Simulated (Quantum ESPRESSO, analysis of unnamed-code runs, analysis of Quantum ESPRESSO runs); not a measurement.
# Reproducing a measured local vibrational mode: Al-H pair in Si (Quantum ESPRESSO)

Subject: Al-H pair in Si. Wanted: its local vibrational mode, in one set-up (PBE, GBRV 1.5 PBE, 32-site cell, PBE lattice, k: the zone centre alone, smearing 0.5 eV). The model is a cell of 32 host atoms with Al put on another atom's site and H put in between. The frequencies come from force constants among the defect atom and its neighbours, with the masses of the isotopes named.

Measured beforehand: Si-H stretch, 1H: 2201 cm⁻¹, by IR absorption (quoted in “Local vibrational modes of impurities in silicon”, 2008, M.D. McCluskey, quoting earlier work (1987)). The runs below try to reproduce this.

Method: Quantum ESPRESSO plane-wave DFT, PBE, GBRV 1.5 PBE potentials; relaxation of all atoms of a defect supercell, in Quantum ESPRESSO 7.5.

### 1. Starting point

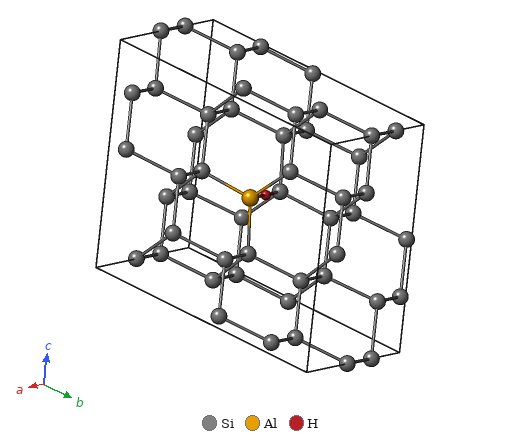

The starting structure, seen slightly off an axis (silicon grey, aluminium orange, hydrogen red). Some periodic images of atoms are drawn too.

The cell holds 33 atoms: 31 Si, 1 Al and 1 H. Cell: a = 9.471 Å, b = 9.471 Å, c = 9.471 Å, α = 109.5°, β = 109.5°, γ = 109.5°. It derives from Si (space group Fd-3m). Nearest the centre at fractional (0.441, 0.500, 0.500): H33 at 0.57 Å, Al11 at 0.99 Å, Si23 at 2.08 Å, Si27 at 2.60 Å, Si26 at 2.61 Å, Si32 at 2.62 Å, Si7 at 3.41 Å, Si2 at 3.41 Å.

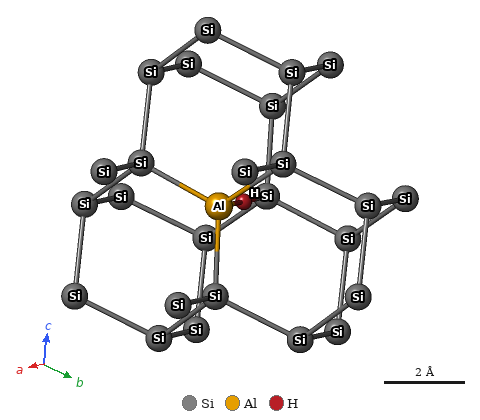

The atoms within 5 Å of the centre.

The host's primitive cell comes from a first run (Quantum ESPRESSO plane-wave DFT, PBE, GBRV 1.5 PBE potentials; relaxation of cell and atoms of a defect-free cell): vectors of 3.867, 3.867 and 3.867 Å. That is 20.44 Å³ an atom, 2.1 % over the diffraction cell's volume. The supercell is built on it.

### 2. Relaxation, charge 0

Every later number rests on the structure around the defect, so the atoms are relaxed at the host's lattice first.

Input file pw.in:

```
&CONTROL
  calculation = 'relax'
  prefix = 'pwscf'
  outdir = './tmp'
  pseudo_dir = './pseudo'
  tprnfor = .true.
  disk_io = 'low'
  nstep = 70
  forc_conv_thr = 0.00039
  etot_conv_thr = 0.0001
/
&SYSTEM
  ibrav = 0
  nat = 33
  ntyp = 3
  ecutwfc = 45
  ecutrho = 360
  nbnd = 68
  occupations = 'smearing'
  smearing = 'gaussian'
  degauss = 0.03674932
  nosym = .true.
/
&ELECTRONS
  conv_thr = 3d-08
  electron_maxstep = 100
  mixing_beta = 0.5
/
&IONS
  ion_dynamics = 'bfgs'
/
ATOMIC_SPECIES
Si    28.0850 si_pbe_v1.uspp.F.UPF
Al    26.9815 al_pbe_v1.uspp.F.UPF
H      1.0080 h_pbe_v1.4.uspp.F.UPF
CELL_PARAMETERS angstrom
  -5.4682344339    5.4682344339    5.4682344339
   5.4682344339   -5.4682344339    5.4682344339
   5.4682344339    5.4682344339   -5.4682344339
ATOMIC_POSITIONS crystal
Si     0.0013639327    0.0015028048    0.5025742057
Si     0.0018931718    0.2511283646    0.2524355697
Si    -0.0013702278    0.4975961385   -0.0020206099
Si     0.0000669342    0.7478621963    0.7487944508
Si     0.2509233469    0.0023637807    0.2519170993
Si     0.2476971426    0.2498677076   -0.0008317821
Si     0.2515510451    0.5000327316    0.7489901314
Si     0.2518999069    0.7510347479    0.5024086902
Si     0.4994550093   -0.0024207391   -0.0005899750
Si     0.5003846883    0.2513403577    0.7487892613
Al     0.5459806421    0.4999426804    0.5010370514
Si     0.4988256620    0.7489995100    0.2474344489
Si     0.7479407710    0.0002611237    0.7497895134
Si     0.7514945562    0.2514663459    0.4994025646
Si     0.7494783239    0.4986651601    0.2475777408
Si     0.7491934775    0.7475659137   -0.0016797188
Si     0.0025205843    0.0016137883    0.2510428134
Si     0.0013970471    0.2516340050    0.0025530828
Si     0.0006549539    0.4982530656    0.7490460533
Si     0.0004034069    0.7482376117    0.5005069817
Si     0.2495184702    0.0019554452    0.0006219912
Si     0.2519243718    0.2519428522    0.7502235151
Si     0.2214925245    0.4983264363    0.4997994590
Si     0.2489622449    0.7490686868    0.2474489376
Si     0.4998755087    0.0014308305    0.7488647266
Si     0.5025834575    0.2513235327    0.5013954498
Si     0.5014741896    0.4989672427    0.2506224484
Si     0.5010766137    0.7515821777   -0.0007622957
Si     0.7508553662    0.0014028346    0.5025207952
Si     0.7502867275    0.2523602662    0.2506934394
Si     0.7521455916    0.5000422270    0.0000614662
Si     0.7520402947    0.7509005623    0.7496875526
H      0.3812078672    0.5008660888    0.4996617025
K_POINTS gamma
```

On the command line:

```bash
OMP_NUM_THREADS=1 mpirun -n 4 pw.x -in pw.in > pw.out
```

The log of the run:

```text
This program is part of the open-source Quantum ESPRESSO suite
     for quantum simulation of materials; please cite
         "P. Giannozzi et al., J. Phys.:Condens. Matter 21 395502 (2009);
         "P. Giannozzi et al., J. Phys.:Condens. Matter 29 465901 (2017);
         "P. Giannozzi et al., J. Chem. Phys. 152 154105 (2020);
          URL
     in publications or presentations arising from this work. More details at

     gamma-point specific algorithms are used

     Subspace diagonalization in iterative solution of the eigenvalue problem:
     a serial algorithm will be used

     --------------------
     sticks:   dense  smooth     PW     G-vecs:    dense   smooth      PW
     Min        2163    1085    272               127317    45077    5635
     Max        2166    1086    273               127320    45080    5636
     Sum        8659    4343   1089               509275   180313   22543

     Using Slab Decomposition

     bravais-lattice index     =            0
     lattice parameter (alat)  =      17.8981  a.u.
     unit-cell volume          =    4413.6508 (a.u.)^3
     number of atoms/cell      =           33
     number of atomic types    =            3
     number of electrons       =       128.00
     number of Kohn-Sham states=           68
     kinetic-energy cutoff     =      45.0000  Ry
     charge density cutoff     =     360.0000  Ry
     scf convergence threshold =      3.0E-08
     mixing beta               =       0.5000
     number of iterations used =            8  plain     mixing
     energy convergence thresh.=      1.0E-04
     force convergence thresh. =      3.9E-04
     Exchange-correlation=  SLA  PW   PBX  PBC
                           (   1   4   3   4   0   0   0)
     nstep                     =           70

     celldm(1)=  17.898087  celldm(2)=   0.000000  celldm(3)=   0.000000
     celldm(4)=   0.000000  celldm(5)=   0.000000  celldm(6)=   0.000000

     crystal axes: (cart. coord. in units of alat)
               a(1) = (  -0.577350   0.577350   0.577350 )
               a(2) = (   0.577350  -0.577350   0.577350 )
               a(3) = (   0.577350   0.577350  -0.577350 )

     reciprocal axes: (cart. coord. in units 2 pi/alat)
               b(1) = ( -0.000000  0.866025  0.866025 )
               b(2) = (  0.866025 -0.000000  0.866025 )
               b(3) = (  0.866025  0.866025  0.000000 )

     PseudoPot. # 1 for Si read from file:
     si_pbe_v1.uspp.F.UPF
     Pseudo is Ultrasoft + core correction, Zval =  4.0
     Generated by new atomic code, or converted to UPF format
     Using radial grid of  899 points,  6 beta functions with:
                l(1) =   0
                l(2) =   0
                l(3) =   1
                l(4) =   1
                l(5) =   2
                l(6) =   2
     Q(r) pseudized with  8 coefficients,  rinner =    0.900   0.900   0.900
                                                       0.900   0.900

     PseudoPot. # 2 for Al read from file:
     al_pbe_v1.uspp.F.UPF
     Pseudo is Ultrasoft + core correction, Zval =  3.0
     Generated by new atomic code, or converted to UPF format
     Using radial grid of  893 points,  3 beta functions with:
                l(1) =   0
                l(2) =   1
                l(3) =   2
     Q(r) pseudized with  8 coefficients,  rinner =    0.900   0.900   0.900
                                                       0.900   0.900

     PseudoPot. # 3 for H  read from file:
     h_pbe_v1.4.uspp.F.UPF
     Pseudo is Ultrasoft, Zval =  1.0
     Generated by new atomic code, or converted to UPF format
     Using radial grid of  615 points,  2 beta functions with:
                l(1) =   0
                l(2) =   0
     Q(r) pseudized with  8 coefficients,  rinner =    0.700

     atomic species   valence    mass     pseudopotential
     Si                4.00    28.08500     Si( 1.00)
     Al                3.00    26.98150     Al( 1.00)
     H                 1.00     1.00800     H ( 1.00)

     No symmetry found

   Cartesian axes

     site n.     atom                  positions (alat units)
         1        Si     tau(   1) = (   0.2902415   0.2900812  -0.2885062  )
         2        Si     tau(   2) = (   0.2896397   0.0018477   0.0003383  )
         3        Si     tau(   3) = (   0.2869118  -0.2892450   0.2876628  )
         4        Si     tau(   4) = (   0.8640565   0.0005769  -0.0004996  )
         5        Si     tau(   5) = (   0.0019385   0.2889503   0.0007910  )
         6        Si     tau(   6) = (   0.0007729  -0.0017334   0.2877494  )
         7        Si     tau(   7) = (   0.5758906   0.2889687   0.0014974  )
         8        Si     tau(   8) = (   0.5782414   0.0018902   0.2889788  )
         9        Si     tau(   9) = (  -0.2900987   0.2894175   0.2873035  )
        10        Si     tau(  10) = (   0.2885279   0.5760995   0.0016950  )
        11        Al     tau(  11) = (   0.2626938   0.3158539   0.3145902  )
        12        Si     tau(  12) = (   0.2872943  -0.0015816   0.5775759  )
        13        Si     tau(  13) = (   0.0012181   0.8645642  -0.0009166  )
        14        Si     tau(  14) = (  -0.0003612   0.5770216   0.2907295  )
        15        Si     tau(  15) = (  -0.0018680   0.2877461   0.5776769  )
        16        Si     tau(  16) = (  -0.0019095  -0.0000301   0.8651242  )
        17        Si     tau(  17) = (   0.1444161   0.1454632  -0.1425527  )
[...]
25        Si     tau(  25) = (   0.1445801   0.7201344  -0.1429279  )
        26        Si     tau(  26) = (   0.1444158   0.4345458   0.1457876  )
        27        Si     tau(  27) = (   0.1432496   0.1461443   0.4329082  )
        28        Si     tau(  28) = (   0.1441893  -0.1450696   0.7236630  )
        29        Si     tau(  29) = (  -0.1425661   0.7228271   0.1441860  )
        30        Si     tau(  30) = (  -0.1427401   0.4322159   0.4341406  )
        31        Si     tau(  31) = (  -0.1455165   0.1455874   0.7229155  )
        32        Si     tau(  32) = (   0.4321743   0.4334903   0.4348910  )
        33        H      tau(  33) = (   0.3575645   0.2193951   0.2207858  )

     number of k points=     1  Gaussian smearing, width (Ry)=  0.0367
                       cart. coord. in units 2pi/alat
        k(    1) = (   0.0000000   0.0000000   0.0000000), wk =   2.0000000

     Dense  grid:   254638 G-vectors     FFT dimensions: ( 120, 120, 120)

     Smooth grid:    90157 G-vectors     FFT dimensions: (  80,  80,  80)

     Initial potential from superposition of free atoms

     starting charge     127.9767, renormalised to     128.0000
[...]
atom    5 type  1   force =     0.00015646    0.00002341   -0.00004843
     atom    6 type  1   force =     0.00020341    0.00002961   -0.00014769
     atom    7 type  1   force =     0.00001640   -0.00012955   -0.00003685
     atom    8 type  1   force =     0.00019835   -0.00006298   -0.00010374
     atom    9 type  1   force =     0.00003618    0.00020764   -0.00003850
     atom   10 type  1   force =    -0.00007482   -0.00016118    0.00003252
     atom   11 type  2   force =    -0.00016770    0.00019367    0.00025088
     atom   12 type  1   force =     0.00007076   -0.00005499   -0.00014898
     atom   13 type  1   force =    -0.00001899   -0.00004593    0.00001169
     atom   14 type  1   force =     0.00032975   -0.00036160    0.00036443
     atom   15 type  1   force =     0.00036276    0.00032676   -0.00040622
     atom   16 type  1   force =    -0.00003553   -0.00007066    0.00001857
[...]
Total force =     0.001649     Total SCF correction =     0.000007
     Energy error            =      6.4E-06 Ry
     Gradient error          =      4.1E-04 Ry/Bohr

     number of scf cycles    =  20
     number of bfgs steps    =  19

     energy             old  =    -304.9857505646 Ry
     energy             new  =    -304.9857569589 Ry

     CASE: energy            _new < energy            _old

     new trust radius        =       0.0022920167 bohr
     new conv_thr            =       0.0000000003 Ry

ATOMIC_POSITIONS (crystal)
Si               0.0028604231       -0.0002330714        0.4999891195
Si              -0.0104595300        0.2432849951        0.2430868128
Si               0.0029607741        0.5002802587       -0.0005072959
Si               0.0058904257        0.7547989922        0.7546617311
Si               0.2478773538       -0.0029312243        0.2480876775
Si               0.2478588058        0.2483978844       -0.0030766534
Si               0.2466510411        0.5001869948        0.7567226582
Si               0.2464622708        0.7571999483        0.5001322178
Si               0.5033805509        0.0006681498        0.0005631193
Si               0.4996971346        0.2488609725        0.7520103645
Al               0.5567079709        0.5002165581        0.5001575131
Si               0.4996230941        0.7519532395        0.2487862194
Si               0.7510562343        0.0033900695        0.7512838058
Si               0.7513051564        0.2456436349        0.5001100321
Si               0.7514773643        0.5002169166        0.2453630399
Si               0.7509874772        0.7515238716        0.0033166779
[...]
NEW-OLD atomic charge density approx. for the potential

     negative rho (up, down):  1.052E-05 0.000E+00

     Self-consistent Calculation

     iteration #  1     ecut=    45.00 Ry     beta= 0.50
     Davidson diagonalization with overlap
     ethr =  1.00E-06,  avg # of iterations =  2.0

     Threshold (ethr) on eigenvalues was too large:
     Diagonalizing with lowered threshold

     Davidson diagonalization with overlap
     ethr =  5.57E-10,  avg # of iterations = 18.0

     negative rho (up, down):  1.026E-05 0.000E+00

     total energy              =    -304.98576083 Ry
     estimated scf accuracy    <       0.00000142 Ry

     iteration #  2     ecut=    45.00 Ry     beta= 0.50
     Davidson diagonalization with overlap
     ethr =  1.11E-09,  avg # of iterations = 11.0

     negative rho (up, down):  1.016E-05 0.000E+00

     total energy              =    -304.98576095 Ry
     estimated scf accuracy    <       0.00000049 Ry

     iteration #  3     ecut=    45.00 Ry     beta= 0.50
     Davidson diagonalization with overlap
     ethr =  3.82E-10,  avg # of iterations =  5.0

     negative rho (up, down):  1.006E-05 0.000E+00

     total energy              =    -304.98576104 Ry
     estimated scf accuracy    <       0.00000014 Ry

     iteration #  4     ecut=    45.00 Ry     beta= 0.50
     Davidson diagonalization with overlap
     ethr =  1.06E-10,  avg # of iterations = 12.0

     negative rho (up, down):  1.003E-05 0.000E+00

     total energy              =    -304.98576105 Ry
     estimated scf accuracy    <       0.00000002 Ry

     iteration #  5     ecut=    45.00 Ry     beta= 0.50
     Davidson diagonalization with overlap
     ethr =  1.62E-11,  avg # of iterations = 11.0

     negative rho (up, down):  1.002E-05 0.000E+00

     total energy              =    -304.98576105 Ry
     estimated scf accuracy    <          7.6E-10 Ry

     iteration #  6     ecut=    45.00 Ry     beta= 0.50
     Davidson diagonalization with overlap
     ethr =  5.93E-13,  avg # of iterations =  5.0

     negative rho (up, down):  1.001E-05 0.000E+00

     End of self-consistent calculation

          k = 0.0000 0.0000 0.0000 ( 11272 PWs)   bands (ev):

    -5.8723  -4.1444  -3.9441  -3.9439  -3.9076  -3.9027  -3.9025  -3.8746
    -3.8709  -3.8707  -3.8101  -3.8098  -3.2477  -1.9522  -1.8350  -1.8349
    -1.7565  -1.7563  -1.4325   0.1747   0.4407   0.4472   0.4474   0.4807
     0.4841   0.4845   0.5153   0.5157   0.6877   0.6881   1.0324   1.9265
     2.1698   2.1700   2.2340   2.2344   2.2594   2.2735   2.2736   2.2972
     2.4503   2.6024   2.6026   3.0643   3.1505   3.1506   3.1771   3.3201
     3.3204   4.4888   4.5151   4.5154   4.5459   4.6236   4.6564   4.6564
     4.6613   4.7303   4.7307   5.0807   5.0809   5.8692   6.0742   6.0752
     6.5012   6.5771   6.7695   6.7696

     the Fermi energy is     6.2903 ev

!    total energy              =    -304.98576105 Ry
     estimated scf accuracy    <          2.6E-10 Ry
     smearing contrib. (-TS)   =      -0.09357536 Ry
     internal energy E=F+TS    =    -304.89218570 Ry

     The total energy is F=E-TS. E is the sum of the following terms:
     one-electron contribution =      77.98263204 Ry
     hartree contribution      =      19.06420814 Ry
     xc contribution           =    -138.56368540 Ry
     ewald contribution        =    -263.37534048 Ry

     convergence has been achieved in   6 iterations

     negative rho (up, down):  1.001E-05 0.000E+00

     Forces acting on atoms (cartesian axes, Ry/au):

[...]
atom   26 type  1   force =    -0.00003248    0.00007613    0.00017585
     atom   27 type  1   force =    -0.00005185    0.00018652    0.00009689
     atom   28 type  1   force =     0.00008523   -0.00003201    0.00013833
     atom   29 type  1   force =     0.00011035    0.00001746    0.00007430
     atom   30 type  1   force =     0.00036380   -0.00009646   -0.00006033
     atom   31 type  1   force =     0.00009509    0.00013141   -0.00001962
     atom   32 type  1   force =    -0.00023429    0.00004319    0.00006797
     atom   33 type  3   force =    -0.00013539    0.00006648    0.00017269

     Total force =     0.001280     Total SCF correction =     0.000022
     Energy error            =      4.1E-06 Ry
     Gradient error          =      3.6E-04 Ry/Bohr

     bfgs converged in  21 scf cycles and  20 bfgs steps
     (criteria: energy <  1.0E-04 Ry, force <  3.9E-04 Ry/Bohr)

     End of BFGS Geometry Optimization

     Final energy             =    -304.9857610541 Ry

     File ./tmp/pwscf.bfgs deleted, as requested
Begin final coordinates

ATOMIC_POSITIONS (crystal)
[...]
Si               0.5007486110        0.2329083306        0.5001301846
Si               0.5009791558        0.5001541747        0.2328050795
Si               0.5002942784        0.7504867473       -0.0005037510
Si               0.7531022786       -0.0031567420        0.4999219221
Si               0.7472006653        0.2507027314        0.2506045682
Si               0.7532022642        0.5001981395       -0.0034116514
Si               0.7680773711        0.7675343804        0.7674554477
H                0.3724137356        0.5002625129        0.4986853832
End final coordinates

=------------------------------------------------------------------------------=
   JOB DONE.
=------------------------------------------------------------------------------=
```

Wall time 4.4 min (4 MPI ranks of Intel Xeon Platinum 8488C (Sapphire Rapids), shared host); peak memory 1.7 GiB.

The run converged, but on settings that a careful run would not use, so its numbers are not the defect's.

(Part 1 of 2 ends here.)

[Logs are printed without paths, hosts, clocks, repeated set-up lines and the standing remarks that a program may print on its own settings, such as how far it seeks lower states.]

[Hosts, paths, dates, database ids (printed as entryN), source tags and the programs' standing remarks are cut or masked in the printed files.]

[For some hosts the program warned that the k-mesh of the response run may be too coarse for force constants and the static dielectric constant; such warnings are not shown here.]
